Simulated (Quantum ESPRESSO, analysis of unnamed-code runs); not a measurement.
# In2Ge2O7 (C2/m):F_O (0), modes by finite differences (Quantum ESPRESSO), part 2 of 2

Aim: the highest vibrational modes at F_O in In2Ge2O7 (C2/m), charge 0, from forces under small displacements. Model: a cell of 44 host atoms with 1 O taken out and 1 F put in.

Quantum ESPRESSO 7.5; Quantum ESPRESSO plane-wave DFT, LDA, GBRV 1.5 LDA potentials; relaxation and finite-displacement force constants of a defect supercell.

So far: Set-up; Relaxation.

### 2. Relaxation (continued)

Level of this step: Quantum ESPRESSO plane-wave DFT, LDA, GBRV 1.5 LDA potentials; relaxation of all atoms of a defect supercell at fixed charge in a uniform background (Quantum ESPRESSO).

Step by step:

| step | energy less that of the first step (eV) |
| --- | --- |
| 0 | 0.0000 |
| 1 | -1.1569 |
| 2 | -1.3798 |
| 3 | -1.4748 |
| 4 | -1.5090 |
| 5 | -1.5410 |
| 6 | -1.5585 |
| 7 | -1.5686 |
| 8 | -1.5729 |
| 9 | -1.5754 |
| 10 | -1.5775 |
| 11 | -1.5793 |
| 12 | -1.5804 |
| 13 | -1.5810 |
| 14 | -1.5813 |
| 15 | -1.5815 |
| 16 | -1.5816 |
| 17 | -1.5817 |
| 18 | -1.5818 |

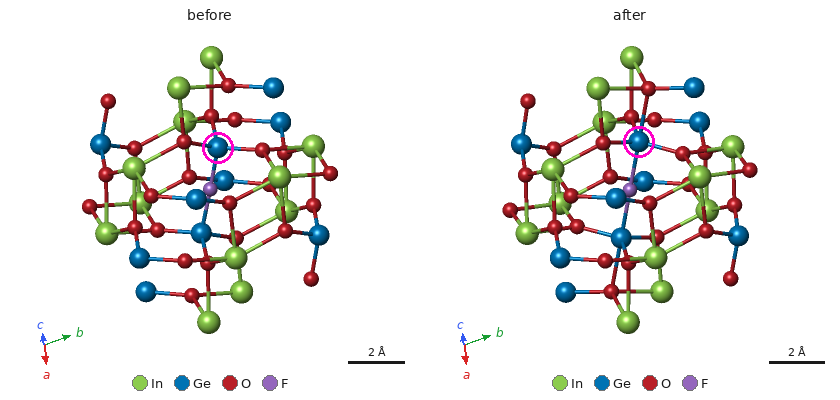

Before and after: the atoms that start within 5 Å of the centre. Ge15, which moves most, is ringed if it is among them.

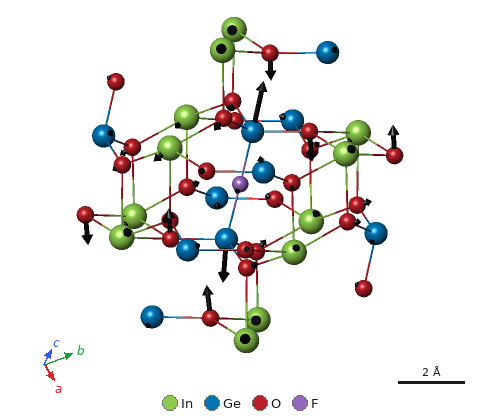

Displacements in the relaxation near the centre, exaggerated; the longest in the cell stands for 0.24 Å.

The atoms that moved most (Å):

| atom | dx | dy | dz | length |
| --- | --- | --- | --- | --- |
| Ge15 | 0.228 | -0.011 | -0.063 | 0.237 |
| Ge11 | -0.181 | -0.013 | 0.076 | 0.197 |
| O38 | 0.118 | -0.020 | -0.083 | 0.145 |
| O43 | 0.118 | 0.006 | -0.069 | 0.136 |
| O39 | -0.111 | 0.005 | 0.071 | 0.131 |
| O42 | -0.097 | 0.013 | 0.057 | 0.114 |
| In2 | 0.018 | 0.071 | -0.008 | 0.074 |
| In6 | -0.022 | -0.069 | -0.006 | 0.072 |

From the first step to the last the energy fell by 1.582 eV, and the largest move was 0.24 Å (Ge15).

### 3. Displaced atoms

Forces at +u and −u give one row of force constants by a central difference; the threshold is tighter, since small differences of forces are read.

3 atoms, the light atom and those nearest to it (Ge11, Ge15 and F35) are moved by ±0.015 Å along x, y and z, one at a time: 18 runs. The first:

Contents of pw.in:

```
&CONTROL
  calculation = 'scf'
  prefix = 'pwscf'
  outdir = './tmp'
  pseudo_dir = './pseudo'
  tprnfor = .true.
  disk_io = 'low'
/
&SYSTEM
  ibrav = 0
  A = 10.02313841
  nat = 44
  ntyp = 4
  ecutwfc = 45
  ecutrho = 360
  nbnd = 201
  occupations = 'smearing'
  smearing = 'fd'
  degauss = 0.00073499
  nspin = 2
  starting_magnetization(1) = 0.0385
  starting_magnetization(2) = 0.0357
  starting_magnetization(3) = 0.0833
  starting_magnetization(4) = 0.0714
  tot_magnetization = 1
  nosym = .true.
/
&ELECTRONS
  conv_thr = 9d-10
  electron_maxstep = 100
  mixing_beta = 0.3
  startingpot = 'file'
  startingwfc = 'file'
/
ATOMIC_SPECIES
In   114.8180 in_lda_v1.4.uspp.F.UPF
Ge    72.6300 ge_lda_v1.4.uspp.F.UPF
O     15.9990 o_lda_v1.2.uspp.F.UPF
F     18.9984 f_lda_v1.4.uspp.F.UPF
CELL_PARAMETERS alat
  -0.1025210598    0.8716769812    0.4792375956
   0.5540696076    0.0000000000    0.4817226334
   0.6565906674    0.8716769812    0.0024850379
ATOMIC_POSITIONS alat
In     0.5513555666    0.6032808083    0.4797802016
In     0.8821578387    1.0467870601    0.4831660507
[... 8 atom lines left out ...]
Ge     0.3176108141    0.8713393597    0.7699785106
[... 3 atom lines left out ...]
Ge     0.6903054346    0.8713370835    0.6731876607
[... 16 atom lines left out ...]
O      0.6869466820    1.0189782612    0.5829428846
[... 2 atom lines left out ...]
F      0.5025432760    0.8705596914    0.7212156800
[... 3 atom lines left out ...]
O      0.1847683312    0.8715600621    0.3567205424
[... 3 atom lines left out ...]
O      0.2654670121    0.8715253685    0.6053999582
O      0.5807645748    1.3064021113    0.6129922226
K_POINTS gamma
```

The run is started by

```bash
OMP_NUM_THREADS=1 mpirun -n 4 pw.x -in pw.in > pw.out
```

The log of the run:

```text
[shortened: banners, details of potentials and solvers, and blank lines are left out]
[banner, memory and clock lines left out]
     gamma-point specific algorithms are used
     one sub-group per band group will be used
     bravais-lattice index     =            0
     lattice parameter (alat)  =      18.9410  a.u.
     unit-cell volume          =    3730.7009 (a.u.)^3
     number of atoms/cell      =           44
     number of atomic types    =            4
     number of electrons       =       385.00 (up: 193.00, down: 192.00)
     number of Kohn-Sham states=          201
     kinetic-energy cutoff     =      45.0000  Ry
     charge density cutoff     =     360.0000  Ry
     scf convergence threshold =      9.0E-10
     mixing beta               =       0.3000
     number of iterations used =            8  plain     mixing
     Exchange-correlation=  SLA  PZ   NOGX NOGC
                           (   1   1   0   0   0   0   0)
     crystal axes: (cart. coord. in units of alat)
[...]
total energy              =   -3691.26351849 Ry
     estimated scf accuracy    <       0.16386264 Ry
     total magnetization       =     1.00 Bohr mag/cell
[...]
iteration # 11     ecut=    45.00 Ry     beta= 0.30
[...]
k = 0.0000 0.0000 0.0000 (  9502 PWs)   bands (ev):
   -17.3317 -16.9920 -16.9527 -16.9518 -16.9354 -16.9299 -16.8923 -16.7496
[...]
k = 0.0000 0.0000 0.0000 (  9502 PWs)   bands (ev):
   -17.3218 -16.9835 -16.9449 -16.9440 -16.9277 -16.9221 -16.8862 -16.7427
[...]
the spin up/dw Fermi energies are     8.9701    7.0843 ev
!    total energy              =   -3691.23273106 Ry
     estimated scf accuracy    <          2.0E-10 Ry
[...]
total magnetization       =     1.00 Bohr mag/cell
     absolute magnetization    =     1.02 Bohr mag/cell
     convergence has been achieved in  11 iterations
     Forces acting on atoms (cartesian axes, Ry/au):
     atom    1 type  1   force =    -0.00035249   -0.00013421   -0.00029957
[...]
Total force =     0.010917     Total SCF correction =     0.000062
```

Hardware: 4 MPI ranks of Arm Neoverse V1, shared host.

Force on F35 when it is itself moved (eV/Å):

| move | Fx | Fy | Fz |
| --- | --- | --- | --- |
| −x | 0.1804 | 0.0056 | -0.0210 |
| +x | -0.1808 | 0.0056 | 0.0251 |
| −y | -0.0006 | 0.0307 | 0.0022 |
| +y | -0.0005 | -0.0194 | 0.0021 |
| −z | -0.0234 | 0.0056 | 0.0362 |
| +z | 0.0224 | 0.0056 | -0.0319 |

### 4. The modes

The force constants among the moved atoms are symmetrised, corrected on the diagonal by the sum over all atoms, weighted by the masses and diagonalised.

Frequencies (cm⁻¹): 130, 152, 169, 253, 385, 388, 402, 407, 421.

The highest, neighbours within 1.3 cm⁻¹ together:

| mode (cm⁻¹) | modes | mostly on | share |
| --- | --- | --- | --- |
| 421 | 1 | F35 | 0.98 |
| 407 | 1 | 2 Ge atoms | 1.00 |
| 402 | 1 | 2 Ge atoms | 0.99 |
| 388 | 1 | 2 Ge atoms | 0.99 |
| 385 | 1 | 2 Ge atoms | 1.00 |
| 253 | 1 | 2 Ge atoms | 1.00 |
| 169 | 1 | F35 | 0.99 |
| 152 | 1 | F35 | 0.99 |

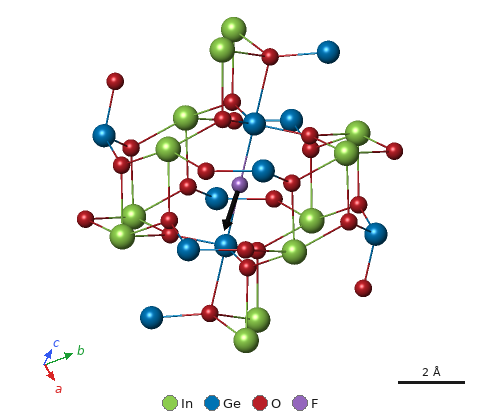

Displacements in the mode at 421 cm⁻¹; arrows are exaggerated.

### 5. Summary of results

- atoms displaced: 3
- highest modes: 421, 407, 402, 388 cm⁻¹
- highest mode lies on: F35, share 0.98

In words: The highest mode lies at 421 cm⁻¹, with a share of 0.98 on F35. In the relaxed cell the nearest neighbours of F35 are Ge11 at 1.93 Å, Ge15 at 1.94 Å and O39 at 2.64 Å. The host's spectrum isn't part of this session; modes inside it are discrete here only because the other atoms are held. Limits: harmonic modes at zero temperature, one cell at the zone centre, and LDA's own bond lengths, which move frequencies by a few per cent; hydrogen in a bridge or a short hydrogen bond is strongly anharmonic, and modes on the outer displaced atoms depend on the cut.

[Logs are printed without paths, hosts, clocks, repeated set-up lines and the standing remarks that a program may print on its own settings, such as how far it seeks lower states.]

[Hosts, paths, dates, database ids (printed as entryN), source tags and the programs' standing remarks are cut or masked in the printed files.]
